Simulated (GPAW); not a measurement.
# How much light does one layer of GeS absorb?

A sheet of GeS, with a period of 4.829 Å along x and 3.619 Å along y. Its cell was built from a single layer of GeSe, with all Se replaced by S. GPAW computed the response with revPBE, in the random-phase approximation with local fields, on a mesh of 12 × 16 × 1 k-points, with Lorentzian lines of 0.20 eV full width, widened afterwards by a Gaussian of 0.33 eV to dampen the ripples of the k-mesh. The curve is for a free sheet in a vacuum, with light falling on it at a right angle.

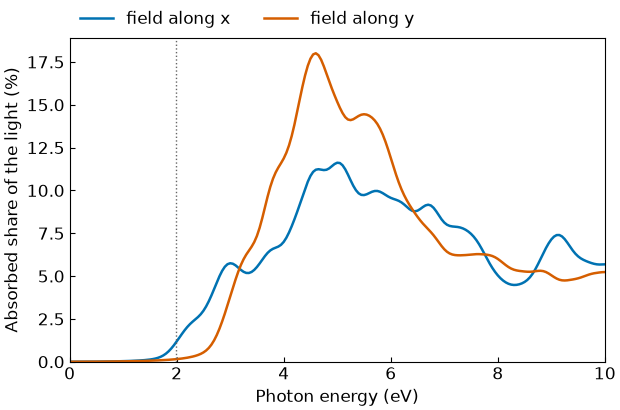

The dotted line marks the smallest vertical gap on the mesh, 1.99 eV. In the range drawn, with the field along x, absorption is strongest at 5.0 eV, where the sheet takes up 11.6 % of the light. With the field along y, absorption is strongest at 4.6 eV, where the sheet takes up 18.0 % of the light.

Weak waves in the curves can still stem from the k-mesh. The attraction between electron and hole, which binds excitons especially strongly in sheets, is left out. revPBE as a rule gives too small a gap, which the missing attraction, strong in sheets, offsets in part. Whether the sheet is stable in this form isn't tested.

Wall times in the study that this comes from, which may hold more runs than are used here (GPAW, revPBE, GeS, 4 atoms, cutoff 450 eV), all on 1 thread of AMD EPYC 7R43 (Zen 3), shared host:

| run | k-mesh | local-field cutoff | wall time |
| --- | --- | --- | --- |
| SCF | 5×6×1 | – | 30 s |
| states at fixed density | 12×16×1 | – | 14 min |
| dielectric function | 12×16×1 | 50 eV | 1.8 min |

Each time is that of one step. Some steps read the files of earlier runs, which need not all be listed here.
